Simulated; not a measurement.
# C2H5FOSi: a spread of methods and bases, part 2 of 2

Gaussian basis; the settings change from run to run.

## (6) RPA/ANO-RCC-VTZP

Options: the search for lower states set to full.

The input, in.yaml:

```yaml
crystal:
  periodic: [false, false, false]
  atoms:
    - {symbol: F, position_ang: [-1.820442, -0.327824, -0.810927]}
    - {symbol: C, position_ang: [-0.876057, -0.083056, 0.166904]}
    - {symbol: C, position_ang: [0.290658, -1.089798, 0.153307]}
    - {symbol: O, position_ang: [1.429882, -0.216350, -0.011946]}
    - {symbol: Si, position_ang: [0.510319, 1.162132, -0.206804]}
    - {symbol: H, position_ang: [-1.390485, -0.023790, 1.127827]}
    - {symbol: H, position_ang: [0.197314, -1.773360, -0.695478]}
    - {symbol: H, position_ang: [0.400793, -1.665085, 1.076040]}
    - {symbol: H, position_ang: [0.820808, 2.228653, 0.780427]}
    - {symbol: H, position_ang: [0.520210, 1.737278, -1.576348]}
basis:
  gaussian: {orbitals: ANO-RCC-VTZP}
hamiltonian: {xc: {name: HF}}
correlation: {method: rpa}
scf: {lower_state_search: full}
```

Command:

```
$ dft run in.yaml --threads 4 --pin off --events-out ev --progress --plain --max-ram 10444MiB
```

The log of the run:

```text
Functional definition: HF
  name "HF"
  cite "Fock, Z. Phys. 61, 126 (1930) doi:10.1007/BF01340294"
  parent pbe
  exchange = exact_x
  correlation = 0
1309 factors; integrals over basis functions are off by at most 1.1e-3 eV
mean field evaluation 1: about -14766.0439 eV, gradient 3.9e1 eV
mean field evaluation 2: about -14766.2230 eV, gradient 3.9e1 eV
mean field evaluation 4: about -14769.6065 eV, gradient 4.5e0 eV
mean field evaluation 8: about -14769.6722 eV, gradient 2.7e-1 eV
mean field -14769.67240681 eV, -542.7754497066 hartree, gradient 1.7e-6 eV, S^2 0.000000; 0 other end points of the search recorded, 0 dependent functions left out
9 core orbitals not correlated: weight in the atoms' cores, before any rotation towards them, 1.000 or more for the frozen orbitals, at most 0.000 for the correlated occupied ones
reference -14769.67240681 eV, -542.7754497066 hartree; 15, 15 occupied and 200, 200 virtual orbitals, 1309 factors
Total energy: -14799.91066760 eV, -543.8866852945 hartree
Relativity: scalar
```

It took 4.3 s on 4 threads of Intel Xeon 6975P-C, shared host; peak memory 0.61 GiB.

## (7) B97/aug-cc-pVDZ

This run has multiplicity 3, density fitting with cc-pVTZ-jkfit.

in.yaml: that of step 6 with these lines changed.

```diff
@@ -14,5 +14,5 @@
 basis:
-  gaussian: {orbitals: ANO-RCC-VTZP}
-hamiltonian: {xc: {name: HF}}
-correlation: {method: rpa}
-scf: {lower_state_search: full}
+  gaussian: {orbitals: aug-cc-pVDZ, fitting: {mean_field: cc-pVTZ-jkfit}}
+magnetization: {spin_polarized: true, initial_magnetization: 2}
+hamiltonian: {xc: {name: B97}}
+output: {forces: true}
```

Launched as before.

The log of the run:

```text
Functional definition: B97
  name "B97"
  cite "Becke, J. Chem. Phys. 107, 8554 (1997) doi:10.1063/1.475007"
  parameter cx = 0.1943
  parameter cx0 = 0.8094
  parameter cx1 = 0.5073
  parameter cx2 = 0.7481
  parameter css0 = 0.1737
  parameter css1 = 2.3487
  parameter css2 = -2.4868
  parameter cos0 = 0.9454
  parameter cos1 = 0.7471
  parameter cos2 = -4.5961
  exchange = spin_sum(e_x_unif_s*poly(b97_u_x, cx0, cx1, cx2)) + cx*exact_x
  correlation = spin_sum(e_c_pw_same_spin*poly(b97_u_same, css0, css1, css2))
      + integral(e_c_pw_opposite_spin*poly(b97_u_opposite, cos0, cos1, cos2))
587 factors; integrals over basis functions are off by at most 2.8e-1 eV
mean field evaluation 1: about -14779.0242 eV, gradient 4.4e1 eV
mean field evaluation 2: about -14738.2799 eV, gradient 1.0e2 eV
mean field evaluation 4: about -14785.5109 eV, gradient 2.5e1 eV
mean field evaluation 8: about -14788.2316 eV, gradient 8.1e-1 eV
mean field evaluation 16: about -14788.2412 eV, gradient 1.3e-2 eV
mean field evaluation 32: about -14787.7822 eV, gradient 4.9e0 eV
mean field -14788.24124742 eV, -543.4578420126 hartree, gradient 1.5e-5 eV, S^2 2.005970; 6 other end points of the search recorded, 0 dependent functions left out
the calculation of the forces begins
reference -14788.24133611 eV, -543.4578452720 hartree; 25, 23 occupied and 139, 141 virtual orbitals, 587 factors
Total energy: -14788.24133611 eV, -543.4578452720 hartree
Atom 0 at    -1.820442    -0.327824    -0.810927 Å, force     0.252104     0.290265     0.022422 eV/Å
Atom 1 at    -0.876057    -0.083056     0.166904 Å, force    -0.657965    -3.360517     0.703326 eV/Å
Atom 2 at     0.290658    -1.089798     0.153307 Å, force    -1.707924    -0.536124    -1.096582 eV/Å
Atom 3 at     1.429882    -0.216350    -0.011946 Å, force     1.654718    -1.855551     0.327833 eV/Å
Atom 4 at     0.510319     1.162132    -0.206804 Å, force     0.189528     5.640036    -0.035697 eV/Å
Atom 5 at    -1.390485    -0.023790     1.127827 Å, force     0.016523     0.705292     0.319509 eV/Å
Atom 6 at     0.197314    -1.773360    -0.695478 Å, force     0.420251    -0.426391    -0.189268 eV/Å
Atom 7 at     0.400793    -1.665085     1.076040 Å, force    -0.155539    -0.053699     0.489238 eV/Å
Atom 8 at     0.820808     2.228653     0.780427 Å, force    -0.012364    -0.020329     0.017453 eV/Å
Atom 9 at     0.520210     1.737278    -1.576348 Å, force     0.000669    -0.382982    -0.558233 eV/Å
Dipole moment:    -0.162986    -0.532090     0.285329 e Å
```

Wall time 8 s (4 threads of Intel Xeon 6975P-C, shared host).

Largest force 5.643 eV/Å, dipole 3.00 D, ⟨S²⟩ 2.006.

## (8) PBEsol/6-31++G**

Set apart from the defaults: D4 dispersion, the search for lower states set to light.

in.yaml: that of step 7 with these lines changed.

```diff
@@ -14,5 +14,5 @@
 basis:
-  gaussian: {orbitals: aug-cc-pVDZ, fitting: {mean_field: cc-pVTZ-jkfit}}
-magnetization: {spin_polarized: true, initial_magnetization: 2}
-hamiltonian: {xc: {name: B97}}
+  gaussian: {orbitals: "6-31++G**"}
+hamiltonian: {xc: {name: PBEsol}, dispersion: d4}
+scf: {lower_state_search: light}
 output: {forces: true}
```

Same command.

The log of the run:

```text
Functional definition: PBEsol
  name "PBEsol"
  cite "Perdew et al., Phys. Rev. Lett. 100, 136406 (2008) doi:10.1103/PhysRevLett.100.136406"
  cite "Perdew, Burke & Ernzerhof, Phys. Rev. Lett. 77, 3865 (1996) doi:10.1103/PhysRevLett.77.3865"
  parent pbesol
  exchange = pbesol_x
  correlation = pbesol_c
1235 factors; their error is unknown
mean field evaluation 1: about -14736.6395 eV, gradient 6.6e1 eV
mean field evaluation 2: about -14698.4235 eV, gradient 1.5e2 eV
mean field evaluation 4: about -14746.0313 eV, gradient 1.5e1 eV
mean field evaluation 8: about -14746.4420 eV, gradient 2.9e-1 eV
mean field evaluation 16: about -14746.3751 eV, gradient 2.3e-4 eV
mean field -14746.37510337 eV, -541.9192895970 hartree, gradient 8.6e-6 eV, S^2 0.000000; 0 other end points of the search recorded, 0 dependent functions left out
the calculation of the forces begins
reference -14746.37520305 eV, -541.9192932600 hartree; 24, 24 occupied and 105, 105 virtual orbitals, 1235 factors
Total energy: -14746.43728068 eV, -541.9215745709 hartree
Atom 0 at    -1.820442    -0.327824    -0.810927 Å, force    -0.433198    -0.096581    -0.424372 eV/Å
Atom 1 at    -0.876057    -0.083056     0.166904 Å, force     0.222533    -0.025193     0.040266 eV/Å
Atom 2 at     0.290658    -1.089798     0.153307 Å, force    -0.144885     0.213472     0.001653 eV/Å
Atom 3 at     1.429882    -0.216350    -0.011946 Å, force     0.878955    -0.556998     0.085014 eV/Å
Atom 4 at     0.510319     1.162132    -0.206804 Å, force    -0.335320     0.654787    -0.083322 eV/Å
Atom 5 at    -1.390485    -0.023790     1.127827 Å, force    -0.235815     0.047766     0.422413 eV/Å
Atom 6 at     0.197314    -1.773360    -0.695478 Å, force    -0.051749    -0.303222    -0.361650 eV/Å
Atom 7 at     0.400793    -1.665085     1.076040 Å, force     0.058495    -0.262920     0.396218 eV/Å
Atom 8 at     0.820808     2.228653     0.780427 Å, force     0.061656     0.219357     0.204681 eV/Å
Atom 9 at     0.520210     1.737278    -1.576348 Å, force    -0.020673     0.109531    -0.280901 eV/Å
Dipole moment:    -0.081600     0.067511     0.244393 e Å
```

Run time: 0.8 s. Hardware: 4 threads of Intel Xeon 6975P-C, shared host.

Largest force 1.044 eV/Å, dipole 1.28 D.

## (9) r2SCANh/6-31G

Options: density fitting with def2-universal-jkfit, the search for lower states set to full.

in.yaml: that of step 8 with these lines changed.

```diff
@@ -14,5 +14,5 @@
 basis:
-  gaussian: {orbitals: "6-31++G**"}
-hamiltonian: {xc: {name: PBEsol}, dispersion: d4}
-scf: {lower_state_search: light}
+  gaussian: {orbitals: 6-31G, fitting: {mean_field: def2-universal-jkfit}}
+hamiltonian: {xc: {name: r2SCANh}}
+scf: {lower_state_search: full}
 output: {forces: true}
```

The command is unchanged.

The log of the run:

```text
Functional definition: r2SCANh
  name "r2SCANh"
  cite "Bursch, Neugebauer, Ehlert & Grimme, J. Chem. Phys. 156, 134105 (2022) doi:10.1063/5.0086040"
  cite "Furness, Kaplan, Ning, Perdew & Sun, J. Phys. Chem. Lett. 11, 8208 (2020) doi:10.1021/acs.jpclett.0c02405"
  cite "Furness, Kaplan, Ning, Perdew & Sun, J. Phys. Chem. Lett. 11, 9248 (2020) doi:10.1021/acs.jpclett.0c03077"
  parent r2scan
  parameter a = 0.1
  parameter k0 = 0.174
  parameter k1 = 0.065
  parameter a1 = 4.9479
  exchange = (1 - a)*r2scan_x(k0 = k0, k1 = k1, a1 = a1) + a*exact_x
  correlation = r2scan_c
522 factors; integrals over basis functions are off by at most 7.3e-2 eV
mean field evaluation 1: about -14783.9304 eV, gradient 4.5e1 eV
mean field evaluation 2: about -14783.9335 eV, gradient 4.5e1 eV
mean field evaluation 4: about -14787.7331 eV, gradient 1.1e1 eV
mean field evaluation 8: about -14787.9724 eV, gradient 1.2e-1 eV
mean field -14787.97244679 eV, -543.4479637718 hartree, gradient 6.6e-5 eV, S^2 0.000000; 0 other end points of the search recorded, 0 dependent functions left out
the calculation of the forces begins
reference -14787.97245456 eV, -543.4479640574 hartree; 24, 24 occupied and 35, 35 virtual orbitals, 522 factors
Total energy: -14787.97245456 eV, -543.4479640574 hartree
Atom 0 at    -1.820442    -0.327824    -0.810927 Å, force    -1.200178    -0.249748    -1.280993 eV/Å
Atom 1 at    -0.876057    -0.083056     0.166904 Å, force     0.558978    -0.076759     1.347232 eV/Å
Atom 2 at     0.290658    -1.089798     0.153307 Å, force    -0.665509    -1.642468     0.291748 eV/Å
Atom 3 at     1.429882    -0.216350    -0.011946 Å, force     2.343757    -1.719958     0.270020 eV/Å
Atom 4 at     0.510319     1.162132    -0.206804 Å, force    -0.995845     3.389184    -0.590289 eV/Å
Atom 5 at    -1.390485    -0.023790     1.127827 Å, force     0.011520     0.050340     0.039246 eV/Å
Atom 6 at     0.197314    -1.773360    -0.695478 Å, force    -0.035163    -0.017114     0.022344 eV/Å
Atom 7 at     0.400793    -1.665085     1.076040 Å, force     0.001765    -0.048536    -0.040716 eV/Å
Atom 8 at     0.820808     2.228653     0.780427 Å, force     0.030016     0.207721     0.194949 eV/Å
Atom 9 at     0.520210     1.737278    -1.576348 Å, force    -0.049341     0.107337    -0.253541 eV/Å
Dipole moment:    -0.182033     0.152985     0.262494 e Å
```

Wall time 0.6 s (4 threads of Intel Xeon 6975P-C, shared host).

Largest force 3.581 eV/Å, dipole 1.70 D.

## (10) PBE-QIDH/STO-3G

Options: finite nuclei.

in.yaml: that of step 9 with these lines changed.

```diff
@@ -14,5 +14,3 @@
 basis:
-  gaussian: {orbitals: 6-31G, fitting: {mean_field: def2-universal-jkfit}}
-hamiltonian: {xc: {name: r2SCANh}}
-scf: {lower_state_search: full}
-output: {forces: true}
+  gaussian: {orbitals: STO-3G, nuclear_model: gaussian}
+hamiltonian: {xc: {name: PBE-QIDH}}
```

Same command.

The log of the run:

```text
Functional definition: PBE-QIDH
  name "PBE-QIDH"
  cite "Brémond, Sancho-García, Pérez-Jiménez & Adamo, J. Chem. Phys. 141, 031101 (2014) doi:10.1063/1.4890314"
  cite "Perdew, Burke & Ernzerhof, Phys. Rev. Lett. 77, 3865 (1996) doi:10.1103/PhysRevLett.77.3865"
  parameter a = 3^(-1/3)
  parameter c = 1/3
  exchange = (1 - a)*pbe_x + a*exact_x
  correlation = (1 - c)*pbe_c + c*(mp2_os + mp2_ss)
457 factors; integrals over basis functions are off by at most 3.3e-5 eV
mean field evaluation 1: about -14588.1883 eV, gradient 2.9e1 eV
mean field evaluation 2: about -14588.3205 eV, gradient 2.9e1 eV
mean field evaluation 4: about -14591.3443 eV, gradient 1.5e0 eV
mean field evaluation 8: about -14591.3548 eV, gradient 1.4e-2 eV
mean field -14591.35475284 eV, -536.2223967916 hartree, gradient 4.4e-6 eV, S^2 0.000000; 0 other end points of the search recorded, 0 dependent functions left out
9 core orbitals not correlated: weight in the atoms' cores, before any rotation towards them, 0.999 or more for the frozen orbitals, at most 0.000 for the correlated occupied ones
reference -14591.35475896 eV, -536.2223970162 hartree; 15, 15 occupied and 10, 10 virtual orbitals, 457 factors
second order -6.13689107 eV of doubles, -0.00000000 eV of singles
Total energy: -14593.40038932 eV, -536.2975725453 hartree
```

It took 0.3 s on 4 threads of Intel Xeon 6975P-C, shared host.

## (11) The runs in one table

```tsv
level	charge	multiplicity	geometry	functions	energy (eV)	time
wPBEh/pcseg-2	0	1	relaxed	224	-14790.381	1.3 s
HSE06/ANO-RCC-VTZP	0	1	shaken	224	-14807.639	4.4 s
wB97X-V/def2-SVPD	-1	2	relaxed	150	-14784.741	9.5 s
revPBE/def2-mTZVPP	0	1	relaxed, point charge	138	-14797.033	0.65 s
RPA/ANO-RCC-VTZP	0	1	relaxed	224	-14799.911	4.3 s
B97/aug-cc-pVDZ	0	3	relaxed	164	-14788.241	8 s
PBEsol/6-31++G**	0	1	relaxed	129	-14746.437	0.8 s
r2SCANh/6-31G	0	1	relaxed	59	-14787.972	0.6 s
PBE-QIDH/STO-3G	0	1	relaxed	34	-14593.400	0.3 s
```

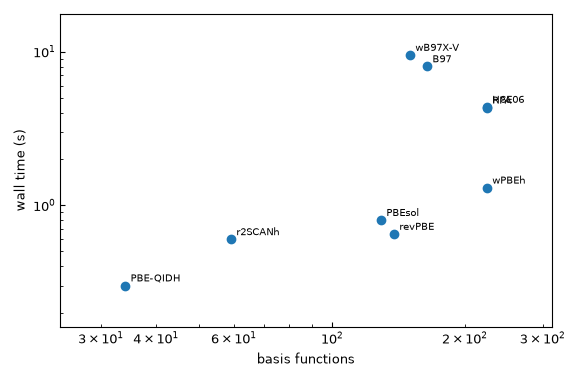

Wall time against the number of basis functions (shared host).

## (12) Outcome

The summary covers parts 1 to 2.

| quantity | value |
| --- | --- |
| runs | 9 |
| quickest | PBE-QIDH/STO-3G, 0.3 s |
| slowest | wB97X-V/def2-SVPD, 9.5 s |
| spread of total energies, same state and geometry | 206.5 eV |
| dipole, same state and geometry | 1.28 to 1.70 D |

wB97X-V/def2-SVPD took 32 times as long as PBE-QIDH/STO-3G. The jobs differ in tasks and options as well as level. The totals spread over 207 eV; they can't be compared across methods or bases. Some of these runs are scalar-relativistic and others not, which shifts the totals of all-electron atoms past neon by several eV an atom and more; core potentials, where a basis has them, take the core out of the total altogether. At the PBE0-D4/def2-TZVP geometry and in the same state, the sound runs without point charges leave forces up to 3.58 eV/Å (r2SCANh/6-31G), against 12.1 eV/Å where the atoms were moved.
